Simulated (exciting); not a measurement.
# The F K absorption edge of NaMgF₃, electron and core hole interacting

NaMgF₃ in the cubic space group Pm3̄m, a = 3.951 Å. The absorbing F atom has two Mg at 1.98 Å as nearest neighbours. The F K edge comes from the Bethe–Salpeter equation on LDA bands in exciting, an all-electron program, with 23 empty bands on 4 × 4 × 4 k-points and a Lorentzian half width of 0.45 eV. The curves differ in how much of the interaction between the excited electron and the core hole they keep.

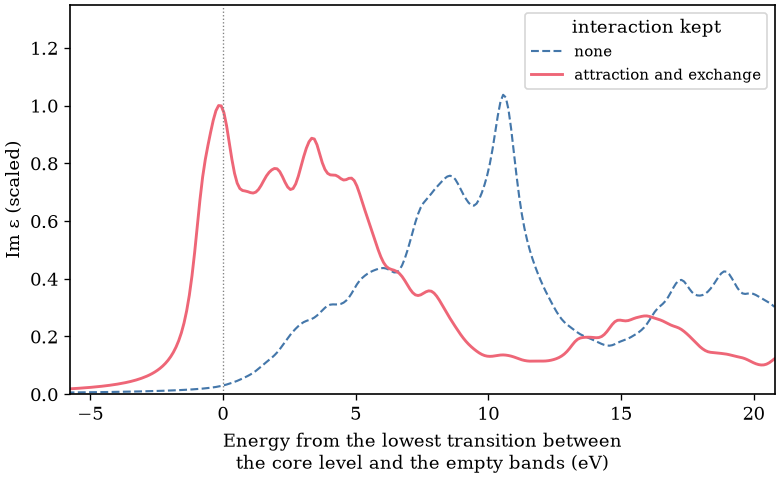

In the range drawn the curve without any interaction is highest at 10.6 eV, the one with the full interaction at −0.1 eV. Of the absorption drawn, the part below 3 eV rises from 5 to 40 %: the attraction between the electron and the hole moves weight down. The first bright line lies 0.8 eV below the plot's zero: there the electron is bound to the core hole, though the broadening merges the line with its neighbours. On 64 k-points such energies aren't converged. With 64 k-points the small features at higher energy aren't all real. Absolute edge energies aren't given, since Kohn–Sham levels miss them by far. The structure is taken as given: this run doesn't tell whether it is the form that the compound takes at room conditions.

Unless a measurement is named, the values are calculated.

Wall times in the study that this comes from, which may hold more runs than are used here (exciting, LDA, LAPW, NaMgF3, 5 atoms, k-mesh 4×4×4), on shared hosts:

| run | empty bands | hardware | runs | wall time |
| --- | --- | --- | --- | --- |
| SCF | – | 2 MPI ranks of Arm Neoverse N1 | 2 | 1.7 to 1.8 min each |
| core-level BSE | 23 | 2 MPI ranks of Arm Neoverse N1 | 1 | 39 min |
| independent-particle core spectrum, from stored matrix elements | 23 | 2 threads of Arm Neoverse N1 | 1 | 3 s |

Each time is that of one step. Some steps read the files of earlier runs, which need not all be listed here.
